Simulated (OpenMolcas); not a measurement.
Multiconfigurational calculation, with input and output: V³⁺

System: V³⁺, among 6 point charges of −2.2 e at 1.86 Å, trigonal antiprism (D3d), axial distortion 1.11, whose field is part of the energies.
Method: state-averaged CASSCF, active space 2 electrons in the shell 3d, basis ANO-RCC-VDZP, DKH2 scalar Hamiltonian, spin-orbit coupling by RASSI with atomic mean-field integrals (OpenMolcas).

### Input file
```
&GATEWAY
Coord
1

V 0.0 0.0 0.0
Basis=ANO-RCC-VDZP
Group=XYZ
NoMove
AngMom=0.0 0.0 0.0
AMFI
XField
3 Angstrom 0
0.000000 1.622946 0.908651 -2.200000
1.405513 -0.811473 0.908651 -2.200000
1.405513 0.811473 -0.908651 -2.200000
&SEWARD
&RASSCF
FileOrb=start.orb
Symmetry=1
Spin=3
nActEl=2 0 0
Inactive=3 6
Ras2=5 0
CIRoot=10 10 1
SDav=10
CIMx=300
Iter=120 100
PrWF=0.3
OrbListing=Nothing
MaxOrb=0
SupSym
1
10 4 5 6 7 8 11 12 13 14 15
0
>>> COPY $Project.JobIph JOB001
&RASSCF
FileOrb=start.orb
Symmetry=1
Spin=1
nActEl=2 0 0
Inactive=3 6
Ras2=5 0
CIRoot=15 15 1
SDav=15
CIMx=300
Iter=120 100
PrWF=0.3
OrbListing=Nothing
MaxOrb=0
SupSym
1
10 4 5 6 7 8 11 12 13 14 15
0
>>> COPY $Project.JobIph JOB002
&RASSI
NrOfJobIphs=2 10 15
1 2 3 4 5 6 7 8 9 10
1 2 3 4 5 6 7 8 9 10 11 12 13 14 15
IphNames
JOB001
JOB002
EJob
SpinOrbit
DIPRint=1.0
SOCoupling=1000.0
Subsets=2
Property=9
'ANGMOM' 1 'ANGMOM' 2 'ANGMOM' 3 'MLTPL  1' 1 'MLTPL  1' 2 'MLTPL  1' 3
'AMFI' 1 'AMFI' 2 'AMFI' 3
SOProperty=3
'ANGMOM' 1 'ANGMOM' 2 'ANGMOM' 3
```

The file start.orb holds starting orbitals from an earlier step. A driver script formed the levels outside the program, from RASSI's spin-orbit matrix and the active-space energies, averaged over the components of each term or state.

Hardware: 1 thread of Intel Xeon (Granite Rapids), 192 GiB of memory available, shared host.

Run as:
```bash
OMP_NUM_THREADS=1 MOLCAS_MEM=1689 MOLCAS_PROJECT=a pymolcas a.inp > a.log  # once for each step of the input, in one work folder
```

### Log (extracts)
```
--- SEWARD ---
Basis set label: V.ANO-RCC...5S4P2D1F.

      Electronic valence basis set:
      ------------------
      Associated Effective Charge  23.000000 au
      Associated Actual Charge     23.000000 au
      Nuclear Model: Point charge

      Shell  nPrim  nBasis  Cartesian Spherical Contaminant
         s      21       5        X
         p      15       4        X
         d      10       2                 X
         f       6       1                 X
                  Relativistic Douglas-Kroll-Hess integrals:
                    - DKH order of Hamiltonian: 2
                    - DKH order of Properties : 0
                  Atomic mean-field integrals
--- RASSCF ---
Wave function specifications:
      -----------------------------

      Number of closed shell electrons          18
      Number of electrons in active shells       2
      Max number of holes in RAS1 space          0
      Max nr of electrons in RAS3 space          0
      Number of inactive orbitals                9
      Number of active orbitals                  5
      Number of secondary orbitals              20
      Spin quantum number                      1.0
      State symmetry                             1
Orbital specifications:
      -----------------------

      Symmetry species                           1   2
                                                ag  au
      Frozen orbitals                            0   0
      Inactive orbitals                          3   6
      Active orbitals                            5   0
      RAS1 orbitals                              0   0
      RAS2 orbitals                              5   0
      RAS3 orbitals                              0   0
      Secondary orbitals                         7  13
      Deleted orbitals                           0   0
      Number of basis functions                 15  19
      Number of CSFs                            10
      Number of root(s) required                10
      Iter CI   SX   CI       RASSCF       Energy    max ROT     max BLB   max BLB  Level Ln srch  Step   QN
          iter iter root      energy       change     param      element    value   shift minimum  type update
 Nr of preliminary CI iterations:   1
        1   1    8    0  -957.48418704    0.00E+00  -2.72E-01*   4  10 2 -3.42E-01*  0.01   0.00    SX    NO
        2   1    8    0  -957.61796804   -1.34E-01*  1.16E-01*   6  12 2  1.48E-01*  0.21   0.00    SX    NO
        3   1    7    0  -957.62927019   -1.13E-02*  6.19E-02    4  10 2 -4.05E-02*  0.09   0.00    SX    NO
        4   1    7    0  -957.63091499   -1.64E-03* -3.08E-02    6  12 2  2.35E-02*  0.14   0.00    SX    NO
        5   1    7    0  -957.63137308   -4.58E-04*  1.01E-02    4  10 2 -1.11E-02*  0.12   0.67    QN   YES
        6   1    5    0  -957.63152019   -1.47E-04* -2.74E-04    4  10 2 -2.74E-04*  0.13   1.03    QN   YES
        7   1    4    0  -957.63152028   -8.92E-08*  2.92E-06    6  12 2  1.32E-05   0.13   1.01    QN   YES
        8   1    3    0  -957.63152028   -7.19E-11  -5.33E-07    6  12 2  3.11E-06   0.13   1.23    QN   YES
      Convergence after  8 iterations
        9   1    3    0  -957.63152028   -2.50E-12  -5.33E-07    4  10 2 -4.65E-08   0.13   1.23    QN   YES
      Natural orbitals and occupation numbers for root  1
      sym 1:   0.041983   0.958017   0.958017   0.041983  -0.000000
      Natural orbitals and occupation numbers for root  2
      sym 1:   0.041983   0.041983   0.958017   0.958017  -0.000000
      Natural orbitals and occupation numbers for root  3
      sym 1:   0.000223   0.999777  -0.000000   0.999777   0.000223
::    RASSCF root number  1 Total energy:   -957.68340893
::    RASSCF root number  2 Total energy:   -957.68340889
::    RASSCF root number  3 Total energy:   -957.68037336
::    RASSCF root number  4 Total energy:   -957.65140882
::    RASSCF root number  5 Total energy:   -957.65140877
::    RASSCF root number  6 Total energy:   -957.63796379
::    RASSCF root number  7 Total energy:   -957.61262792
::    RASSCF root number  8 Total energy:   -957.58499063
::    RASSCF root number  9 Total energy:   -957.58499062
::    RASSCF root number 10 Total energy:   -957.54462106
--- RASSCF ---
Wave function specifications:
      -----------------------------

      Number of closed shell electrons          18
      Number of electrons in active shells       2
      Max number of holes in RAS1 space          0
      Max nr of electrons in RAS3 space          0
      Number of inactive orbitals                9
      Number of active orbitals                  5
      Number of secondary orbitals              20
      Spin quantum number                      0.0
      State symmetry                             1
Orbital specifications:
      -----------------------

      Symmetry species                           1   2
                                                ag  au
      Frozen orbitals                            0   0
      Inactive orbitals                          3   6
      Active orbitals                            5   0
      RAS1 orbitals                              0   0
      RAS2 orbitals                              5   0
      RAS3 orbitals                              0   0
      Secondary orbitals                         7  13
      Deleted orbitals                           0   0
      Number of basis functions                 15  19
      Number of CSFs                            15
      Number of root(s) required                15
      Iter CI   SX   CI       RASSCF       Energy    max ROT     max BLB   max BLB  Level Ln srch  Step   QN
          iter iter root      energy       change     param      element    value   shift minimum  type update
 Nr of preliminary CI iterations:   1
        1   1    6    0  -957.56017071    0.00E+00   3.54E-02    6  13 1 -7.10E-03*  0.13   0.00    SX    NO
        2   1    7    0  -957.56085828   -6.88E-04* -1.50E-02    4  12 2 -1.31E-02*  0.10   0.00    SX    NO
        3   1    6    0  -957.56095668   -9.84E-05*  9.09E-03    6  10 2  5.28E-03*  0.11   0.00    SX    NO
        4   1    6    0  -957.56098454   -2.79E-05* -4.84E-03    4  12 2 -3.08E-03*  0.11   0.00    SX    NO
        5   1    6    0  -957.56099248   -7.94E-06*  1.71E-03    4  12 2  1.63E-03*  0.11   0.65    QN   YES
        6   1    4    0  -957.56099579   -3.31E-06* -1.20E-05    5  11 2  8.42E-06   0.11   1.01    QN   YES
        7   1    2    0  -957.56099579   -1.74E-10  -4.89E-07    4   9 2  6.74E-07   0.11   1.01    QN   YES
      Convergence after  7 iterations
        8   1    2    0  -957.56099579   -7.96E-13  -4.89E-07    4   9 2  1.25E-07   0.11   1.01    QN   YES
      Natural orbitals and occupation numbers for root  1
      sym 1:   0.004913   0.121808   1.746558   0.121807   0.004913
      Natural orbitals and occupation numbers for root  2
      sym 1:   0.000076   0.058693   1.064682   0.859907   0.016642
      Natural orbitals and occupation numbers for root  3
      sym 1:   0.000000   0.031838   0.968171   0.968157   0.031835
::    RASSCF root number  1 Total energy:   -957.63028059
::    RASSCF root number  2 Total energy:   -957.62012778
::    RASSCF root number  3 Total energy:   -957.62012774
::    RASSCF root number  4 Total energy:   -957.61313160
::    RASSCF root number  5 Total energy:   -957.61313160
::    RASSCF root number  6 Total energy:   -957.57275464
::    RASSCF root number  7 Total energy:   -957.57275459
::    RASSCF root number  8 Total energy:   -957.56783000
::    RASSCF root number  9 Total energy:   -957.55247463
::    RASSCF root number 10 Total energy:   -957.55247462
::    RASSCF root number 11 Total energy:   -957.55056501
::    RASSCF root number 12 Total energy:   -957.54275191
::    RASSCF root number 13 Total energy:   -957.50373253
::    RASSCF root number 14 Total energy:   -957.50373253
::    RASSCF root number 15 Total energy:   -957.39906705
--- RASSI ---
SPIN-FREE ENERGIES:
  (Shifted by EMIN (a.u.) =       -957.6834089324)

 SF State       Relative EMIN(au)   Rel lowest level(eV)    D:o, cm**(-1)      L_eff

     1             0.0000000000        0.0000000000              0.0000         2.9
     2             0.0000000388        0.0000010562              0.0085         2.9
     3             0.0030355745        0.0826021895            666.2316         3.0
     4             0.0320001149        0.8707674858           7023.2134         3.0
     5             0.0320001629        0.8707687916           7023.2239         3.0
     6             0.0454451402        1.2366252629           9974.0554         3.0
    11             0.0531283425        1.4456958484          11660.3234         3.1
    12             0.0632811509        1.7219678400          13888.6073         3.1
    13             0.0632811971        1.7219690951          13888.6174         3.1
    14             0.0702773285        1.9123435300          15424.0908         2.4
    15             0.0702773316        1.9123436156          15424.0915         2.4
     7             0.0707810107        1.9260494201          15534.6362         2.8
     8             0.0984183063        2.6780985456          21600.3215         1.3
     9             0.0984183108        2.6780986700          21600.3225         1.3
    16             0.1106542876        3.0110565589          24285.8090         3.6
    17             0.1106543400        3.0110579854          24285.8205         3.6
    18             0.1155789285        3.1450628642          25366.6427         3.1
    19             0.1309343041        3.5629039208          28736.7581         3.6
    20             0.1309343089        3.5629040519          28736.7592         3.6
    21             0.1328439271        3.6148674111          29155.8719         3.7
    10             0.1387878743        3.7766104541          30460.4176         1.3
    22             0.1406570220        3.8274725534          30870.6480         4.0
    23             0.1796763994        4.8892439038          39434.4115         3.7
    24             0.1796763994        4.8892439038          39434.4115         3.7
    25             0.2843418820        7.7373367773          62405.8297         1.0
     Dipole printing threshold changed to   1.00000000E+00
Eigenvalues of complex Hamiltonian:
   -----------------------------------
  (Shifted by EMIN (a.u.) =       -957.6834089324)

 SO State       Relative EMIN(au)   Rel lowest level(eV)    D:o, cm**(-1)     J-value

     1            -0.0003542759        0.0000000000              0.0000         2.5
     2            -0.0003542732        0.0000000742              0.0006         2.5
     3            -0.0002463511        0.0029367835             23.6868         2.5
     4            -0.0002463174        0.0029377015             23.6942         2.5
     5            -0.0001784647        0.0047840680             38.5861         2.1
     6             0.0002567088        0.0166257411            134.0956         2.6
     7             0.0032048411        0.0968485083            781.1359         2.8
     8             0.0032048433        0.0968485682            781.1364         2.8
     9             0.0034380798        0.1031952574            832.3259         3.2
    10             0.0318425449        0.8761201278           7066.3854         2.8
    11             0.0318425464        0.8761201686           7066.3857         2.8
    12             0.0319889078        0.8801028655           7098.5083         2.9
    13             0.0319889540        0.8801041238           7098.5185         2.9
    14             0.0321242438        0.8837855458           7128.2112         2.7
    15             0.0321783038        0.8852565941           7140.0760         2.7
    16             0.0453970948        1.2449582195          10041.2652         1.6
    17             0.0453970947        1.2449582185          10041.2652         1.6
    18             0.0454720801        1.2469986740          10057.7226         1.8
    19             0.0531854244        1.4568894659          11750.6060         3.1
    20             0.0632987404        1.7320868140          13970.2223         2.7
    21             0.0632987866        1.7320880710          13970.2324         2.7
    22             0.0697799664        1.9084499567          15392.6870         2.0
    23             0.0697799697        1.9084500465          15392.6877         2.0
    24             0.0708079861        1.9364237975          15618.3112         2.4
    25             0.0713352222        1.9507706246          15734.0262         2.1
    26             0.0713352223        1.9507706273          15734.0262         2.1
    27             0.0979008818        2.6736590483          21564.5145         1.3
    28             0.0979486056        2.6749576781          21574.9887         1.3
    29             0.0984197421        2.6877779555          21678.3912         1.6
    30             0.0984197465        2.6877780769          21678.3922         1.6
    31             0.0988893934        2.7005578200          21781.4678         1.3
    32             0.0988893936        2.7005578243          21781.4678         1.3
    33             0.1107065752        3.0221197166          24375.0394         3.3
    34             0.1107066276        3.0221211437          24375.0509         3.3
    35             0.1155963557        3.1551774233          25448.2221         3.0
    36             0.1309234765        3.5722496267          28812.1363         2.8
    37             0.1309234813        3.5722497577          28812.1374         2.8
    38             0.1327915571        3.6230826888          29222.1326         2.8
    39             0.1388324633        3.7874641213          30547.9583         1.5
    40             0.1388324633        3.7874641216          30547.9583         1.5
    41             0.1388777120        3.7886954023          30557.8892         1.7
Weights of the five most important spin-orbit-free states for each spin-orbit state.

 SO State  Total energy (au)           Spin-free states, spin, and weights
 -------------------------------------------------------------------------------------------------------
    1        -0.000354       1 1.0  0.5245    2 1.0  0.4696    3 1.0  0.0038    5 1.0  0.0014    4 1.0  0.0004
    2        -0.000354       2 1.0  0.5243    1 1.0  0.4698    3 1.0  0.0038    4 1.0  0.0014    5 1.0  0.0004
    3        -0.000246       1 1.0  0.9133    3 1.0  0.0563    2 1.0  0.0295    5 1.0  0.0003    4 1.0  0.0003
    4        -0.000246       2 1.0  0.9133    3 1.0  0.0563    1 1.0  0.0295    4 1.0  0.0003    5 1.0  0.0003
    5        -0.000178       2 1.0  0.4410    1 1.0  0.4408    3 1.0  0.1170    5 1.0  0.0004    4 1.0  0.0004
    6         0.000257       2 1.0  0.4997    1 1.0  0.4996    5 1.0  0.0003    4 1.0  0.0003    6 1.0  0.0002
    7         0.003205       3 1.0  0.9390    1 1.0  0.0602    6 1.0  0.0004    5 1.0  0.0002   13 0.0  0.0001
    8         0.003205       3 1.0  0.9390    2 1.0  0.0602    6 1.0  0.0004    4 1.0  0.0002   12 0.0  0.0001
    9         0.003438       3 1.0  0.8825    2 1.0  0.0586    1 1.0  0.0586    4 1.0  0.0001    5 1.0  0.0001
   10         0.031843       4 1.0  0.5149    5 1.0  0.4834    2 1.0  0.0011   12 0.0  0.0003    1 1.0  0.0001
   11         0.031843       5 1.0  0.5147    4 1.0  0.4835    1 1.0  0.0011   13 0.0  0.0003    2 1.0  0.0001
   12         0.031989       4 1.0  0.9810    5 1.0  0.0156    6 1.0  0.0010    2 1.0  0.0006    1 1.0  0.0006
```

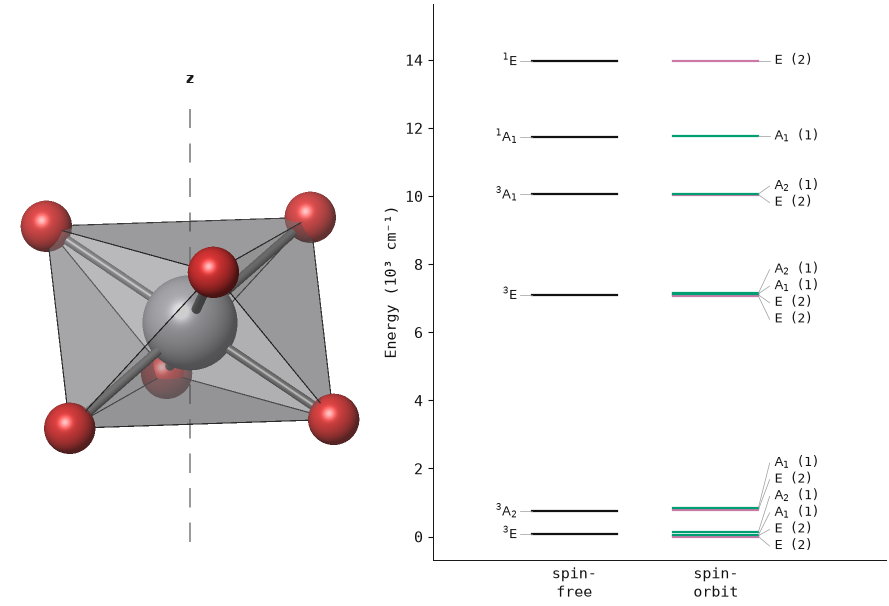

*V³⁺ (3d²) among 6 point charges of −2.2 e at 1.86 Å, arranged as: trigonal antiprism (D3d), axial distortion 1.11, with its levels. Labels give the representation in O, Td, D4 or D3 as the site allows (double group for half-integer spin) where it could be assigned and, in brackets, the degeneracy; spin-free states, where drawn, share the zero of the spin-orbit levels.*

The ground level is E, doubly degenerate, 100 % from states of spin multiplicity 3. Its principal g values are 0.00, 0.00 and 2.49, easy-axis. The next level lies at 24 cm⁻¹ (E). The lowest spin-free state is ³E, from the free-ion F term; of the same spin there follow at 666 cm⁻¹ (³A₂), 7,020 cm⁻¹ (³E) and 9,970 cm⁻¹ (³A₁) above it.

### Results in brief

| quantity | value |
| --- | --- |
| outcome | converged |
| energy of the lowest spin-free term | −957.68341 hartree |
| energy of the lowest spin-orbit level | −957.68376 hartree |
| largest spread among components of a term | 0.0 cm⁻¹ |
| wall time | 5.2 s |

### Remarks

Without dynamic correlation the splittings between terms come out too large, often by 20 to 50 %. Limits: point charges lack covalency, field too small at true ligand charges.
